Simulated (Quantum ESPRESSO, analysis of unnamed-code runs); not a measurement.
## YPO4 (I4_1/amd):H_i (+1), modes by finite differences (Quantum ESPRESSO)

Aim: the highest vibrational modes at H_i in YPO4 (I4_1/amd), charge +1, from forces under small displacements. Model: a cell of 48 host atoms with 1 H put in.

Calculated with Quantum ESPRESSO 7.5; Quantum ESPRESSO plane-wave DFT, LDA-PW92, JTH 2.0 LDA potentials; relaxation and finite-displacement force constants of a defect supercell.

## 1. The starting structure

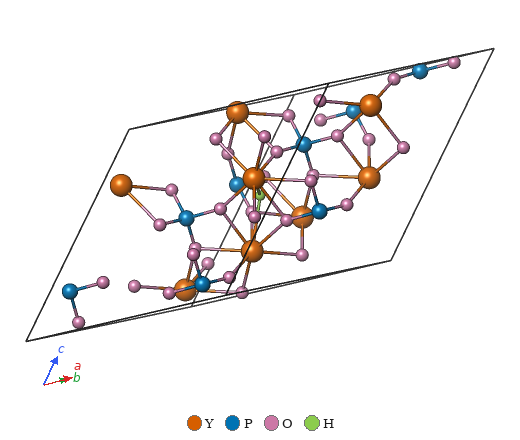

Start, viewed from a free direction; yttrium orange, phosphorus blue, oxygen pink, hydrogen green.

The cell holds 49 atoms: 8 Y, 8 P, 32 O and 1 H. Its edges and angles: a = 9.025 Å, b = 9.025 Å, c = 9.592 Å, α = 57.9°, β = 57.9°, γ = 64.2°. It derives from YPO4. Nearest the centre at fractional (0.839, 0.286, 0.911): H49 at 0.03 Å, O35 at 1.88 Å, O40 at 1.91 Å, O28 at 1.92 Å, O17 at 1.93 Å, Y1 at 2.29 Å, Y8 at 2.30 Å, O31 at 2.72 Å. The cell carries charge +1.

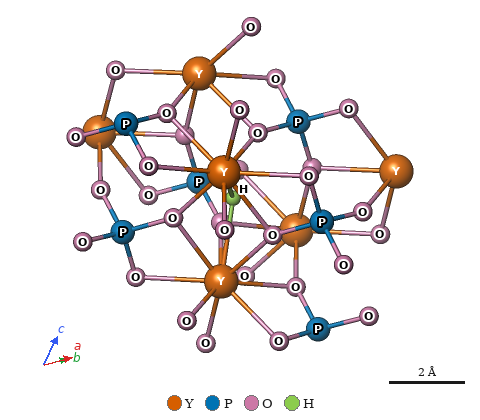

The atoms within 5 Å of the centre.

The host's cell was relaxed beforehand at this level; the supercell's shortest repeat is 9.0 Å, and it is sampled at the zone centre.

## 2. Relaxation

Harmonic modes want a structure without forces; the start is slightly displaced and has no symmetry.

The input, pw.in:

```
&CONTROL
  calculation = 'relax'
  prefix = 'pwscf'
  outdir = './tmp'
  pseudo_dir = './pseudo'
  tprnfor = .true.
  disk_io = 'low'
  nstep = 90
  forc_conv_thr = 0.00047
  etot_conv_thr = 0.0001
/
&SYSTEM
  ibrav = 0
  A = 9.02458848
  nat = 49
  ntyp = 4
  ecutwfc = 40
  ecutrho = 240
  nbnd = 168
  occupations = 'smearing'
  smearing = 'fd'
  degauss = 0.00073499
  tot_charge = 1
  nosym = .true.
/
&ELECTRONS
  conv_thr = 5d-08
  electron_maxstep = 100
  mixing_beta = 0.5
/
&IONS
  ion_dynamics = 'bfgs'
/
ATOMIC_SPECIES
Y     88.9058 Y.LDA_PW-JTH.UPF
P     30.9738 P.LDA_PW-JTH.UPF
O     15.9990 O.LDA_PW-JTH.UPF
H      1.0080 H.LDA_PW-JTH.UPF
CELL_PARAMETERS alat
   0.0000000000    0.7515596092    0.6596651823
   0.7515596092    0.0000000000    0.6596651823
   0.7515596092    0.7515596092    0.0000000000
ATOMIC_POSITIONS alat
Y      0.0000020447    0.0004965526   -0.0004556516
Y      0.3742995291    0.3750240846    0.3281843500
Y      0.7516595755    0.7537872154    0.6588470732
Y      1.1263081066    1.1281535929    0.9900909645
Y      1.1275146256    0.7500130544    0.4947002665
Y      0.7527152905    0.3735455511    0.8238208630
Y      0.3726197335    0.7494162355    0.4916876917
Y      0.7511688582    1.1252327585    0.8250323533
P      0.7518201492    0.3754691019    0.4905657159
P      1.1264440386    0.7514789946    0.8247698117
P      0.7490163313    1.1265453279    0.4931224651
P      0.3744354155    0.7533229560    0.8232392538
P      0.3757257495    0.3772497717   -0.0009700172
P      0.7513739466    0.7517432145    0.3299386045
P      0.3737436079    0.3759063592    0.6619237176
P      0.7489880604    0.7529880112    0.9896961549
O      0.7504934048    0.6219011274    0.2247513661
O      1.1253460450    0.9944798437    0.5542755164
O      0.7512458296    0.6197112665    0.8830390169
O      0.3768888539    0.9967469937    0.5521939503
O      1.2606604812    0.7507895338    0.7184448177
O      0.1310101590    0.3748169326    0.3880745880
O      0.5102570886    0.7534631121    0.7160334121
O      0.8832222392    1.1284146486    1.0447542207
O      0.6178063373    0.3756181015    0.3904900072
O      0.9955018643    0.7510157394    0.7176206621
O      1.3697199368    1.1298717111    1.0473544415
O      0.2422916242    0.7521456566    0.7180325459
O      1.1270115027    0.5069115105    0.5532978357
O      0.7508223215    0.8864812856    0.2245699099
O      0.3757396749    0.5098741633    0.5527520800
O      0.7533083754    0.8845340599    0.8841192318
O      0.9922103616    0.3763560304    0.7632073714
O      0.6151932113    0.7510535304    0.4346849949
O      0.9946286648    1.1310704814    0.7646309503
O      0.6175391111    0.7519010164    1.0966654200
O      0.3754865956    0.1326411434    0.2724320737
O      0.7524237611    0.5070451310    0.6009654739
O      1.1273980650    0.8827903487    0.9313615596
O      0.7501335778    1.2619385363    0.6014174511
O      0.7517080478    0.2418140158    0.6008999388
O      0.3724592993    0.6166956424    0.2718675774
O      0.7480216634    0.9957631581    0.5981948515
O      1.1285972083    1.3687304707    0.9322244554
O      0.8847606920    0.7490051965    0.4382570298
O      0.5111595285    0.3756704286    0.7655580955
O      0.8842773157    0.7499387835    1.0976719592
O      0.5078608755    1.1272543290    0.7646948205
H      0.8982139884    1.3131055764    0.7442127373
K_POINTS gamma
```

Run with:

```bash
$ OMP_NUM_THREADS=1 mpirun -n 4 pw.x -in pw.in > pw.out
```

Log:

```text
[shortened: banners, details of potentials and solvers, and blank lines are left out]
     file Y.LDA_PW-JTH.UPF: wavefunction(s)  5S 5P 4D 0D renormalized
     file P.LDA_PW-JTH.UPF: wavefunction(s)  0S 0P renormalized
     file O.LDA_PW-JTH.UPF: wavefunction(s)  0S 2P 0P renormalized
     file H.LDA_PW-JTH.UPF: wavefunction(s)  1S 0S 0P renormalized
     gamma-point specific algorithms are used
     one sub-group per band group will be used
     scalapack distributed-memory algorithm (size of sub-group:  2*  2 procs)
     bravais-lattice index     =            0
     lattice parameter (alat)  =      17.0540  a.u.
     unit-cell volume          =    3696.2322 (a.u.)^3
     number of atoms/cell      =           49
     number of atomic types    =            4
     number of electrons       =       320.00
     number of Kohn-Sham states=          168
     kinetic-energy cutoff     =      40.0000  Ry
     charge density cutoff     =     240.0000  Ry
     scf convergence threshold =      5.0E-08
     mixing beta               =       0.5000
     number of iterations used =            8  plain     mixing
     energy convergence thresh.=      1.0E-04
     force convergence thresh. =      4.7E-04
     Exchange-correlation= SLA PW NOGX NOGC
                           (   1   4   0   0   0   0   0)
     nstep                     =           90
     crystal axes: (cart. coord. in units of alat)
               a(1) = (   0.000000   0.751560   0.659665 )
               a(2) = (   0.751560   0.000000   0.659665 )
               a(3) = (   0.751560   0.751560   0.000000 )
     PseudoPot. # 1 for Y  read from file:
     Y.LDA_PW-JTH.UPF
     Pseudo is Projector augmented-wave + core cor, Zval = 11.0
     Shape of augmentation charge: BESSEL
     PseudoPot. # 2 for P  read from file:
     P.LDA_PW-JTH.UPF
     Pseudo is Projector augmented-wave + core cor, Zval =  5.0
     Shape of augmentation charge: SINC**2
     PseudoPot. # 3 for O  read from file:
     O.LDA_PW-JTH.UPF
     Pseudo is Projector augmented-wave + core cor, Zval =  6.0
     Shape of augmentation charge: SINC**2
     PseudoPot. # 4 for H  read from file:
     H.LDA_PW-JTH.UPF
     Pseudo is Projector augmented-wave + core cor, Zval =  1.0
     Shape of augmentation charge: SINC**2
     atomic species   valence    mass     pseudopotential
     Y                11.00    88.90580     Y ( 1.00)
     P                 5.00    30.97380     P ( 1.00)
     O                 6.00    15.99900     O ( 1.00)
     H                 1.00     1.00800     H ( 1.00)
     No symmetry found
     site n.     atom                  positions (alat units)
         1        Y      tau(   1) = (   0.0000020   0.0004966  -0.0004557  )
         2        Y      tau(   2) = (   0.3742995   0.3750241   0.3281844  )
         3        Y      tau(   3) = (   0.7516596   0.7537872   0.6588471  )
         4        Y      tau(   4) = (   1.1263081   1.1281536   0.9900910  )
[...]
number of k points=     1  Fermi-Dirac smearing, width (Ry)=  0.0007
                       cart. coord. in units 2pi/alat
        k(    1) = (   0.0000000   0.0000000   0.0000000), wk =   2.0000000
     Dense  grid:   116002 G-vectors     FFT dimensions: (  90,  90,  90)
     Smooth grid:    63209 G-vectors     FFT dimensions: (  72,  72,  75)
     Check: negative core charge=   -0.000021
     starting charge     320.9711, renormalised to     320.0000
     Checking if some PAW data can be deallocated...
     Self-consistent Calculation
     iteration #  1     ecut=    40.00 Ry     beta= 0.50
     total energy              =   -3932.46939223 Ry
     estimated scf accuracy    <      12.56057554 Ry
     iteration #  2     ecut=    40.00 Ry     beta= 0.50
     total energy              =   -3936.64732090 Ry
     estimated scf accuracy    <       1.98961422 Ry
     iteration #  3     ecut=    40.00 Ry     beta= 0.50
     total energy              =   -3936.82696522 Ry
     estimated scf accuracy    <       0.23187813 Ry
[...]
[... 266 further cycles ...]
[...]
estimated scf accuracy    <       0.00000024 Ry
     iteration #  4     ecut=    40.00 Ry     beta= 0.50
     total energy              =   -3937.08614876 Ry
     estimated scf accuracy    <       0.00000004 Ry
     iteration #  5     ecut=    40.00 Ry     beta= 0.50
     total energy              =   -3937.08614877 Ry
     estimated scf accuracy    <          3.4E-09 Ry
     iteration #  6     ecut=    40.00 Ry     beta= 0.50
     End of self-consistent calculation
          k = 0.0000 0.0000 0.0000 (  7894 PWs)   bands (ev):
   -32.3888 -32.3027 -32.2871 -32.2507 -32.2154 -32.1510 -32.1352 -32.0654
   -14.5450 -14.1306 -14.0448 -13.9645 -13.7465 -13.4504 -13.3112 -13.2922
   -13.2602 -13.2308 -13.1100 -13.0976 -12.9942 -12.9738 -12.9548 -12.8976
   -12.8858 -12.8428 -12.8001 -12.7735 -12.6020 -12.5179 -12.5144 -12.4958
[...]
the Fermi energy is     8.2708 ev
!    total energy              =   -3937.08614877 Ry
     total all-electron energy =     -3937.086149 Ry
     estimated scf accuracy    <          4.1E-10 Ry
     smearing contrib. (-TS)   =       0.00000000 Ry
     internal energy E=F+TS    =   -3937.08614877 Ry
     The total energy is F=E-TS. E is the sum of the following terms:
     one-electron contribution =    -403.49878731 Ry
     hartree contribution      =     412.62268301 Ry
     xc contribution           =    -383.01544014 Ry
     ewald contribution        =   -1374.32761581 Ry
     one-center paw contrib.   =   -2188.86698853 Ry
     convergence has been achieved in   6 iterations
     Forces acting on atoms (cartesian axes, Ry/au):
     atom    1 type  1   force =    -0.00032188    0.00000166   -0.00024695
     atom    2 type  1   force =     0.00003446    0.00014247   -0.00003449
     atom    3 type  1   force =    -0.00023194   -0.00021914    0.00012598
     atom    4 type  1   force =     0.00028601    0.00000035   -0.00007418
[...]
Total force =     0.002459     Total SCF correction =     0.000023
     Energy error            =      9.0E-06 Ry
     Gradient error          =      5.2E-04 Ry/Bohr
     number of scf cycles    =  37
     number of bfgs steps    =  35
     energy             old  =   -3937.0861397630 Ry
     energy             new  =   -3937.0861487718 Ry
     CASE: energy            _new < energy            _old
     new trust radius        =       0.0025846496 bohr
     new conv_thr            =       0.0000000005 Ry
ATOMIC_POSITIONS (alat)
Y               -0.0062263830        0.0008590534       -0.0007463628
Y                0.3716748033        0.3770154227        0.3266550949
Y                0.7491850213        0.7501077879        0.6584589612
Y                1.1272106422        1.1280107131        0.9954889672
[...]
Check: negative core charge=   -0.000021
     Self-consistent Calculation
     iteration #  1     ecut=    40.00 Ry     beta= 0.50
     total energy              =   -3937.08615264 Ry
     estimated scf accuracy    <       0.00000477 Ry
     iteration #  2     ecut=    40.00 Ry     beta= 0.50
     total energy              =   -3937.08615377 Ry
     estimated scf accuracy    <       0.00000055 Ry
     iteration #  3     ecut=    40.00 Ry     beta= 0.50
     total energy              =   -3937.08615396 Ry
     estimated scf accuracy    <       0.00000010 Ry
     iteration #  4     ecut=    40.00 Ry     beta= 0.50
     total energy              =   -3937.08615400 Ry
     estimated scf accuracy    <       0.00000002 Ry
     iteration #  5     ecut=    40.00 Ry     beta= 0.50
     total energy              =   -3937.08615400 Ry
     estimated scf accuracy    <          1.3E-09 Ry
     iteration #  6     ecut=    40.00 Ry     beta= 0.50
     End of self-consistent calculation
          k = 0.0000 0.0000 0.0000 (  7894 PWs)   bands (ev):
   -32.3876 -32.3029 -32.2873 -32.2518 -32.2143 -32.1515 -32.1359 -32.0659
   -14.5442 -14.1307 -14.0446 -13.9646 -13.7463 -13.4500 -13.3108 -13.2921
   -13.2599 -13.2313 -13.1104 -13.0980 -12.9943 -12.9737 -12.9547 -12.8973
   -12.8858 -12.8430 -12.8002 -12.7735 -12.6019 -12.5182 -12.5147 -12.4957
[...]
the Fermi energy is     8.2711 ev
!    total energy              =   -3937.08615400 Ry
     total all-electron energy =     -3937.086154 Ry
     estimated scf accuracy    <          2.3E-10 Ry
     smearing contrib. (-TS)   =       0.00000000 Ry
     internal energy E=F+TS    =   -3937.08615400 Ry
     The total energy is F=E-TS. E is the sum of the following terms:
     one-electron contribution =    -403.49510297 Ry
     hartree contribution      =     412.62090135 Ry
     xc contribution           =    -383.01530991 Ry
     ewald contribution        =   -1374.32967430 Ry
     one-center paw contrib.   =   -2188.86696817 Ry
     convergence has been achieved in   6 iterations
     Forces acting on atoms (cartesian axes, Ry/au):
     atom    1 type  1   force =    -0.00010853   -0.00007724   -0.00008262
     atom    2 type  1   force =    -0.00008433    0.00000931    0.00015177
     atom    3 type  1   force =    -0.00013873   -0.00011232    0.00001935
     atom    4 type  1   force =     0.00018813    0.00009339   -0.00004224
[...]
Total force =     0.001919     Total SCF correction =     0.000023
     Energy error            =      5.2E-06 Ry
     Gradient error          =      4.3E-04 Ry/Bohr
     bfgs converged in  38 scf cycles and  36 bfgs steps
     (criteria: energy <  1.0E-04 Ry, force <  4.7E-04 Ry/Bohr)
     End of BFGS Geometry Optimization
     Final energy             =   -3937.0861540035 Ry
Begin final coordinates
ATOMIC_POSITIONS (alat)
Y               -0.0062263830        0.0008590534       -0.0007463628
Y                0.3716748033        0.3770154227        0.3266550949
Y                0.7491850213        0.7501077879        0.6584589612
Y                1.1272106422        1.1280107131        0.9954889672
[...]
End final coordinates
   JOB DONE.
```

It took 15 min on 4 MPI ranks of Arm Neoverse N1, shared host; peak memory 0.84 GiB; 60 min of CPU time.

(Part 1 of 2 ends here.)

[Logs are printed without paths, hosts, clocks, repeated set-up lines and the standing remarks that a program may print on its own settings, such as how far it seeks lower states.]

[Hosts, paths, dates, database ids (printed as entryN), source tags and the programs' standing remarks are cut or masked in the printed files.]
